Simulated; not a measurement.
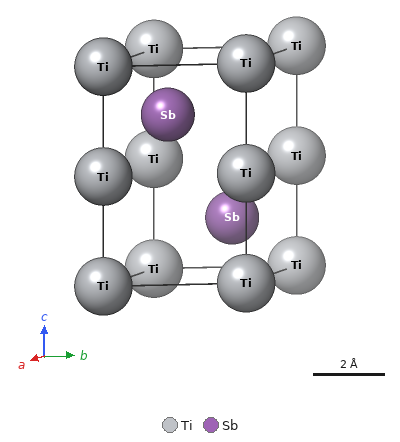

The structure as given in the input (spheres-only view of the cell of the calculation, seen slightly off an axis).

Geometry relaxation, with input and output: TiSb (part 1 of 2)

TiSb (P6₃/mmc, 4 atoms in the cell), computed with DFT PBE, scalar-relativistic, plane waves, PAW, no spin polarisation.

The structure derives from an entry of the Crystallography Open Database.

Input file
```yaml
crystal:
  lattice:
    - [4.1032991169, 0.0, 0.0]
    - [-2.0516495585, 3.5535612746, 0.0]
    - [0.0, 0.0, 6.2836]
  atoms:
    - { symbol: Ti, position: [0.0, 0.0, 0.0] }
    - { symbol: Ti, position: [0.0, 0.0, 0.5] }
    - { symbol: Sb, position: [0.3333333333, 0.6666666667, 0.25] }
    - { symbol: Sb, position: [0.6666666667, 0.3333333333, 0.75] }
basis:
  ecutwfc: 520.0
kpoints:
  mp_grid: { grid: [12, 12, 8] }
hamiltonian:
  xc: pbe
  pseudopotentials: { kind: paw }
scf:
  occupations: { method: gaussian, width: 0.1 }
output:
  forces: true
  stress: true
  eigenvalues: true
  write_density: true
  write_potential: true
  elf: true
  volumetric_format: npy
relax:
  adjacent_minimum: "off"
  f_tol: 0.005
  max_steps: 80
  cell: { stress_tol: 0.05 }
```

Run as:
```bash
dft run input.yaml --threads 4 --pin off --max-ram 8192MiB --backend cpu --events-out ev --progress --plain --runs-dir out
```

The program's output
```
Engine: dft, aarch64-unknown-linux-gnu
Pseudopotentials: kind: paw
Pseudopotential: Ti, paw, valence charge 12, recommended cutoff 420 eV (normal), Ti.paw
Pseudopotential: Sb, paw, valence charge 15, recommended cutoff 420 eV (normal), Sb.paw
Functional definition: PBE
  parameter kappa = 0.804
  parameter beta = 0.06672455060314922
  exchange = pbe_x(kappa = kappa, mu = beta*pi^2/3)
  correlation = pbe_c(beta = beta)
Crystal: 4 atoms, lattice volume = 91.623 Å³
Basis set: ecut = 520 eV, 2453 PW (Γ), exchange–correlation on 64×64×96 points (8 copies of the dense FFT grid, shifted against one another)
Bands: 33, of which v1, the nominal top of the filled ones, is band 27 counted from 1 (26 counted from 0)
Symmetry: 24 space group operations
Space group: P63/mmc (ITA 194), of the structure as read, at distance tolerance 4.5e-5 Å
k-points: 95 of 1152
Non-local potential: Ti, projectors of the file, l = 0: 3, l = 1: 2, l = 2: 3, l = 3: 1
Non-local potential: Sb, projectors of the file, l = 0: 2, l = 1: 2, l = 2: 2, l = 3: 2
PAW form: soft (Blöchl's): semilocal exchange-correlation on the pseudo side does not see the compensation charge
PAW one-centre angular grid: Ti, 590 points (default); XC on 64 Gauss nodes
PAW one-centre angular grid: Sb, 590 points (default); XC on 64 Gauss nodes
Initial density: superposition of atomic densities (neutral atoms: chi_scale 0, normalization atom), corrected by the library's trained network
Initial wavefunctions: pseudopotential atomic-orbital guess
Functional: x = pbe(κ = 0.804, μ = 0.2195149727645171), c = pbe(β = 0.06672455060314922)
SCF iter   1: F=—  HF=-17970.175088 eV  |F-HF|=—  |Δ(HF+E_count)|=         —  Δρ=2.07e-3  dr2=3.28e-3  ethr=1.77e-3  ⟨swp⟩=6.0  Hψ=13647  notcnv=0
preconditioner: auto → Kerker (q_TF=auto, 2.498 Å⁻¹)  [metal: Δε(μ)=0.003 eV  Ē_g=4.931 eV  σ=0.100 eV  W_gap=0.02  n_scr=22 (ndim 8)  ℏωp=16.5 eV  f_vac=0.000  D(μ)=3.73/eV (n_scr^D=34)]
SCF iter   2: F=—  HF=-17970.174915 eV  |F-HF|=—  |Δ(HF+E_count)|=   1.73e-4  Δρ=1.07e-3  dr2=8.39e-4  ethr=6.07e-6  ⟨swp⟩=2.0  Hψ=4550  notcnv=0  defer=4
SCF iter   3: F=—  HF=-17970.175106 eV  |F-HF|=—  |Δ(HF+E_count)|=   1.91e-4  Δρ=2.48e-4  dr2=5.49e-5  ethr=1.55e-6  ⟨swp⟩=2.0  Hψ=3903  notcnv=0  defer=4
SCF iter   4: F=—  HF=-17970.175071 eV  |F-HF|=—  |Δ(HF+E_count)|=   3.53e-5  Δρ=7.05e-5  dr2=5.25e-6  ethr=1.02e-7  ⟨swp⟩=2.0  Hψ=3923  notcnv=0  defer=4
SCF iter   5: F=—  HF=-17970.175071 eV  |F-HF|=—  |Δ(HF+E_count)|=   2.07e-7  Δρ=2.09e-5  dr2=4.75e-7  ethr=9.72e-9  ⟨swp⟩=2.0  Hψ=3994  notcnv=0  defer=4
SCF iter   6: F=-17970.175071 eV  HF=-17970.175071 eV  |F-HF|=1.50e-8  |Δ(HF+E_count)|=   1.30e-7  Δρ=6.68e-6  dr2=4.39e-8  ethr=1.85e-10  ⟨swp⟩=12.2  Hψ=21004  notcnv=0
SCF 1 converged in 6 iterations: F = -17970.175071 eV  dr2 = 4.39e-8
  greatest PAW one-centre occupation: 0.999 electrons in one spin orbital (limit 2), on the Ti atom at site 1 (counted from 0), in its partial waves of l = 0
relax step   1: F+E_penalty+E_count = -17970.17507116 eV  Δ(F+E_penalty+E_count) = +0.000e0 eV  max|allowed force component| = 5.551e-17 eV/Å  Δτ_max = 0.0000 Å  P = -2.633 GPa  Ω = 91.623 Å³  (6 SCF iters, dr2 threshold 1.00e-7 eV, accepted)
Crystal: 4 atoms, lattice volume = 85.079 Å³
Basis set: ecut = 520 eV, 2297 PW (Γ), exchange–correlation on 64×64×96 points (8 copies of the dense FFT grid, shifted against one another)
Initial density: handed on by an earlier stage of this run
Initial wavefunctions: those handed on with the density
iter 1 solved again at ethr=1.10e-4 eV; its pass at ethr=3.10e-3 eV (dr2=5.94e-2 eV) is discarded
SCF iter   1: F=—  HF=-17970.162600 eV  |F-HF|=—  |Δ(HF+E_count)|=         —  Δρ=5.61e-3  dr2=5.98e-2  ethr=1.10e-4  ⟨swp⟩=1.0  Hψ=17495  notcnv=0
preconditioner: auto → Kerker (q_TF=auto, 2.529 Å⁻¹)  [metal: Δε(μ)=0.008 eV  Ē_g=5.145 eV  σ=0.100 eV  W_gap=0.04  n_scr=22 (ndim 8)  ℏωp=17.1 eV  f_vac=0.000  D(μ)=3.27/eV (n_scr^D=22)]
SCF iter   2: F=—  HF=-17970.153469 eV  |F-HF|=—  |Δ(HF+E_count)|=   9.13e-3  Δρ=2.75e-3  dr2=1.57e-2  ethr=1.10e-4  ⟨swp⟩=2.0  Hψ=4109  notcnv=0
SCF iter   3: F=—  HF=-17970.149642 eV  |F-HF|=—  |Δ(HF+E_count)|=   3.83e-3  Δρ=8.03e-4  dr2=1.24e-3  ethr=2.91e-5  ⟨swp⟩=2.0  Hψ=3773  notcnv=0
SCF iter   4: F=—  HF=-17970.149421 eV  |F-HF|=—  |Δ(HF+E_count)|=   2.21e-4  Δρ=2.65e-4  dr2=8.51e-5  ethr=2.29e-6  ⟨swp⟩=2.0  Hψ=3996  notcnv=0
SCF iter   5: F=—  HF=-17970.149412 eV  |F-HF|=—  |Δ(HF+E_count)|=   8.81e-6  Δρ=8.53e-5  dr2=1.01e-5  ethr=1.58e-7  ⟨swp⟩=2.0  Hψ=3793  notcnv=0
SCF iter   6: F=—  HF=-17970.149413 eV  |F-HF|=—  |Δ(HF+E_count)|=   8.60e-7  Δρ=2.16e-5  dr2=4.31e-7  ethr=1.86e-8  ⟨swp⟩=2.0  Hψ=4006  notcnv=0
SCF iter   7: F=-17970.149413 eV  HF=-17970.149413 eV  |F-HF|=1.82e-8  |Δ(HF+E_count)|=   6.86e-8  Δρ=6.71e-6  dr2=5.59e-8  ethr=7.41e-10  ⟨swp⟩=10.3  Hψ=20926  notcnv=0
SCF 2 converged in 7 iterations: F = -17970.149413 eV  dr2 = 5.59e-8
relax step   2: F+E_penalty+E_count = -17970.14941315 eV  Δ(F+E_penalty+E_count) = +2.566e-2 eV  max|allowed force component| = 9.252e-17 eV/Å  Δτ_max = 0.0000 Å  P = +4.344 GPa  Ω = 85.079 Å³  energy of the carried Pulay correction = +3.642e-4 eV  (7 SCF iters, dr2 threshold 4.00e-7 eV, rejected (line search))
Crystal: 4 atoms, lattice volume = 89.001 Å³
Basis set: ecut = 520 eV, 2417 PW (Γ), exchange–correlation on 64×64×96 points (8 copies of the dense FFT grid, shifted against one another)
iter 1 solved again at ethr=4.95e-5 eV; its pass at ethr=3.10e-3 eV (dr2=2.68e-2 eV) is discarded
SCF iter   1: F=—  HF=-17970.204960 eV  |F-HF|=—  |Δ(HF+E_count)|=         —  Δρ=3.70e-3  dr2=2.74e-2  ethr=4.95e-5  ⟨swp⟩=1.0  Hψ=16506  notcnv=0
preconditioner: auto → Kerker (q_TF=auto, 2.510 Å⁻¹)  [metal: Δε(μ)=0.008 eV  Ē_g=5.087 eV  σ=0.100 eV  W_gap=0.05  n_scr=22 (ndim 8)  ℏωp=16.7 eV  f_vac=0.000  D(μ)=3.62/eV (n_scr^D=34)]
SCF iter   2: F=—  HF=-17970.200764 eV  |F-HF|=—  |Δ(HF+E_count)|=   4.20e-3  Δρ=1.83e-3  dr2=7.37e-3  ethr=4.95e-5  ⟨swp⟩=2.0  Hψ=3472  notcnv=0
SCF iter   3: F=—  HF=-17970.198965 eV  |F-HF|=—  |Δ(HF+E_count)|=   1.80e-3  Δρ=5.28e-4  dr2=5.62e-4  ethr=1.36e-5  ⟨swp⟩=2.0  Hψ=3787  notcnv=0
SCF iter   4: F=—  HF=-17970.198864 eV  |F-HF|=—  |Δ(HF+E_count)|=   1.00e-4  Δρ=1.74e-4  dr2=4.06e-5  ethr=1.04e-6  ⟨swp⟩=2.0  Hψ=4003  notcnv=0
SCF iter   5: F=—  HF=-17970.198836 eV  |F-HF|=—  |Δ(HF+E_count)|=   2.81e-5  Δρ=6.08e-5  dr2=5.31e-6  ethr=7.52e-8  ⟨swp⟩=2.0  Hψ=3842  notcnv=0
SCF iter   6: F=—  HF=-17970.198837 eV  |F-HF|=—  |Δ(HF+E_count)|=   5.50e-7  Δρ=1.65e-5  dr2=2.58e-7  ethr=9.83e-9  ⟨swp⟩=2.0  Hψ=4006  notcnv=0
SCF iter   7: F=—  HF=-17970.198837 eV  |F-HF|=—  |Δ(HF+E_count)|=   1.41e-7  Δρ=5.29e-6  dr2=3.60e-8  ethr=4.78e-10  ⟨swp⟩=2.0  Hψ=4042  notcnv=0
SCF iter   8: F=—  HF=-17970.198837 eV  |F-HF|=—  |Δ(HF+E_count)|=   1.75e-9  Δρ=1.48e-6  dr2=3.48e-9  ethr=6.67e-11  ⟨swp⟩=2.0  Hψ=3999  notcnv=0
SCF iter   9: F=—  HF=-17970.198837 eV  |F-HF|=—  |Δ(HF+E_count)|=  1.27e-10  Δρ=3.81e-7  dr2=1.11e-10  ethr=6.45e-12  ⟨swp⟩=2.1  Hψ=4173  notcnv=0
SCF iter  10: F=-17970.198837 eV  HF=-17970.198837 eV  |F-HF|=3.64e-12  |Δ(HF+E_count)|=  3.27e-11  Δρ=1.15e-7  dr2=1.01e-11  ethr=1.00e-12  ⟨swp⟩=6.1  Hψ=13569  notcnv=0
SCF 3 converged in 10 iterations: F = -17970.198837 eV  dr2 = 1.01e-11
relax step   3: F+E_penalty+E_count = -17970.19883675 eV  Δ(F+E_penalty+E_count) = -2.377e-2 eV  max|allowed force component| = 3.469e-17 eV/Å  Δτ_max = 0.0000 Å  P = -0.202 GPa  Ω = 89.001 Å³  energy of the carried Pulay correction = +1.432e-4 eV  (10 SCF iters, accepted)
Crystal: 4 atoms, lattice volume = 88.787 Å³
iter 1 solved again at ethr=1.17e-7 eV; its pass at ethr=3.10e-3 eV (dr2=6.32e-5 eV) is discarded
SCF iter   1: F=—  HF=-17970.199028 eV  |F-HF|=—  |Δ(HF+E_count)|=         —  Δρ=1.76e-4  dr2=5.88e-5  ethr=1.17e-7  ⟨swp⟩=2.0  Hψ=15580  notcnv=0
preconditioner: auto → Kerker (q_TF=auto, 2.511 Å⁻¹)  [metal: Δε(μ)=0.007 eV  Ē_g=5.051 eV  σ=0.100 eV  W_gap=0.04  n_scr=22 (ndim 8)  ℏωp=16.7 eV  f_vac=0.000  D(μ)=3.58/eV (n_scr^D=34)]
SCF iter   2: F=—  HF=-17970.198981 eV  |F-HF|=—  |Δ(HF+E_count)|=   4.73e-5  Δρ=7.74e-5  dr2=1.23e-5  ethr=1.09e-7  ⟨swp⟩=2.0  Hψ=3580  notcnv=0
SCF iter   3: F=—  HF=-17970.198979 eV  |F-HF|=—  |Δ(HF+E_count)|=   2.55e-6  Δρ=2.55e-5  dr2=1.25e-6  ethr=2.28e-8  ⟨swp⟩=2.0  Hψ=3732  notcnv=0
iter 4 did not close the SCF: its close was put off for the readings that it lacked (scf_convergence_deferred on its scf_iter line)
SCF iter   4: F=-17970.198978 eV  HF=-17970.198978 eV  |F-HF|=1.09e-8  |Δ(HF+E_count)|=   1.63e-7  Δρ=8.97e-6  dr2=1.01e-7  ethr=2.32e-9  ⟨swp⟩=2.0  Hψ=3992  notcnv=0
iter 5 did not close the SCF: its close was put off for the readings that it lacked (scf_convergence_deferred on its scf_iter line)
SCF iter   5: F=-17970.198978 eV  HF=-17970.198978 eV  |F-HF|=2.18e-9  |Δ(HF+E_count)|=   1.19e-8  Δρ=2.80e-6  dr2=1.12e-8  ethr=1.88e-10  ⟨swp⟩=2.0  Hψ=4003  notcnv=0
SCF iter   6: F=-17970.198978 eV  HF=-17970.198978 eV  |F-HF|=2.58e-10  |Δ(HF+E_count)|=   1.32e-9  Δρ=7.46e-7  dr2=5.17e-10  ethr=2.08e-11  ⟨swp⟩=5.6  Hψ=17292  notcnv=0
SCF 4 converged in 6 iterations: F = -17970.198978 eV  dr2 = 5.17e-10
relax step   4: F+E_penalty+E_count = -17970.19897839 eV  Δ(F+E_penalty+E_count) = -1.416e-4 eV  max|allowed force component| = 5.320e-17 eV/Å  Δτ_max = 0.0000 Å  P = +0.011 GPa  Ω = 88.787 Å³  energy of the carried Pulay correction = +1.551e-4 eV  (6 SCF iters, dr2 threshold 1.05e-7 eV, accepted)
Initial wavefunctions: pseudopotential atomic-orbital guess (no wavefunctions were taken with the density)
iter 1 solved again at ethr=1.18e-8 eV; its pass at ethr=3.10e-3 eV (dr2=6.38e-6 eV) is discarded
SCF iter   1: F=—  HF=-17970.198888 eV  |F-HF|=—  |Δ(HF+E_count)|=         —  Δρ=1.32e-5  dr2=1.45e-8  ethr=1.18e-8  ⟨swp⟩=4.0  Hψ=23104  notcnv=0
preconditioner: auto → Kerker (q_TF=auto, 2.511 Å⁻¹)  [metal: Δε(μ)=0.007 eV  Ē_g=5.054 eV  σ=0.100 eV  W_gap=0.04  n_scr=22 (ndim 8)  ℏωp=16.7 eV  f_vac=0.000  D(μ)=3.58/eV (n_scr^D=34)]
SCF iter   2: F=—  HF=-17970.198847 eV  |F-HF|=—  |Δ(HF+E_count)|=   4.09e-5  Δρ=7.15e-6  dr2=4.89e-9  ethr=2.68e-11  ⟨swp⟩=2.1  Hψ=5689  notcnv=0
SCF iter   3: F=—  HF=-17970.198847 eV  |F-HF|=—  |Δ(HF+E_count)|=   2.23e-8  Δρ=4.82e-7  dr2=1.26e-10  ethr=9.06e-12  ⟨swp⟩=2.0  Hψ=5527  notcnv=0
iter 4 did not close the SCF: its close was put off for the readings that it lacked (scf_convergence_deferred on its scf_iter line)
SCF iter   4: F=-17970.198847 eV  HF=-17970.198847 eV  |F-HF|=3.64e-12  |Δ(HF+E_count)|=  3.27e-11  Δρ=1.70e-7  dr2=2.36e-11  ethr=1.00e-12  ⟨swp⟩=1.0  Hψ=3136  notcnv=0
iter 5 did not close the SCF: its close was put off for the readings that it lacked (scf_convergence_deferred on its scf_iter line)
SCF iter   5: F=-17970.198847 eV  HF=-17970.198847 eV  |F-HF|=7.28e-12  |Δ(HF+E_count)|=  3.64e-12  Δρ=4.57e-8  dr2=3.08e-12  ethr=1.00e-12  ⟨swp⟩=1.0  Hψ=3135  notcnv=0
iter 6 did not close the SCF: its close was put off for the readings that it lacked (scf_convergence_deferred on its scf_iter line)
SCF iter   6: F=-17970.198847 eV  HF=-17970.198847 eV  |F-HF|=0.00e0  |Δ(HF+E_count)|=  7.28e-12  Δρ=2.13e-8  dr2=4.31e-13  ethr=1.00e-12  ⟨swp⟩=1.0  Hψ=3135  notcnv=0
iter 7 did not close the SCF: its close was put off for the readings that it lacked (scf_convergence_deferred on its scf_iter line)
SCF iter   7: F=-17970.198847 eV  HF=-17970.198847 eV  |F-HF|=7.28e-12  |Δ(HF+E_count)|=  1.46e-11  Δρ=6.46e-9  dr2=4.97e-14  ethr=1.00e-12  ⟨swp⟩=1.0  Hψ=3135  notcnv=0
SCF iter   8: F=-17970.198847 eV  HF=-17970.198847 eV  |F-HF|=3.64e-12  |Δ(HF+E_count)|=  7.28e-12  Δρ=2.18e-9  dr2=4.82e-15  ethr=1.00e-12  ⟨swp⟩=3.0  Hψ=10094  notcnv=0
SCF 5 converged in 8 iterations: F = -17970.198847 eV  dr2 = 4.82e-15
relax step   5: F+E_penalty+E_count = -17970.19884698 eV  Δ(F+E_penalty+E_count) = +1.314e-4 eV  max|allowed force component| = 3.585e-17 eV/Å  Δτ_max = 0.0000 Å  P = +0.009 GPa  Ω = 88.787 Å³  stress off target by 1.16e-2 GPa  SCF on the basis re-selected at this cell (its energy is not comparable with the rows above)  (8 SCF iters)
```

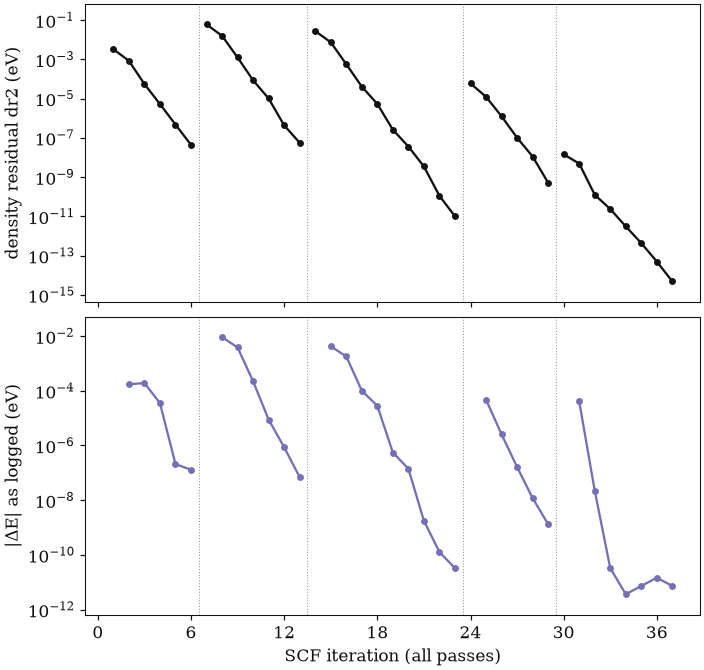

Convergence of the self-consistent field: density residual dr2 and size of the energy change against the SCF iteration. The dotted lines part the SCF passes of the relaxation: geometry steps, rejected trials and re-solves on a re-selected basis. The 5 passes take 6 to 10 iterations each, 37 in all.

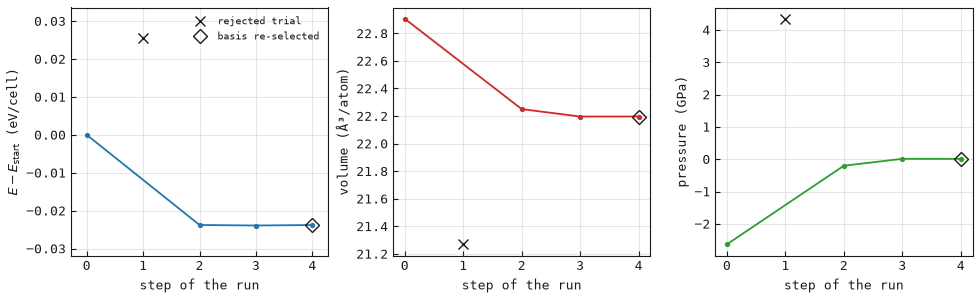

Progress of the relaxation, step by step (the first geometry is step 0 here and step 1 in the log).

Run time: the PBE cell relaxation behind this (4 atoms in its input) needed 68 s on 4 threads of Arm Neoverse N1, with a peak memory of 0.66 GiB. The host was shared, so the time is rough. The program was a development build.
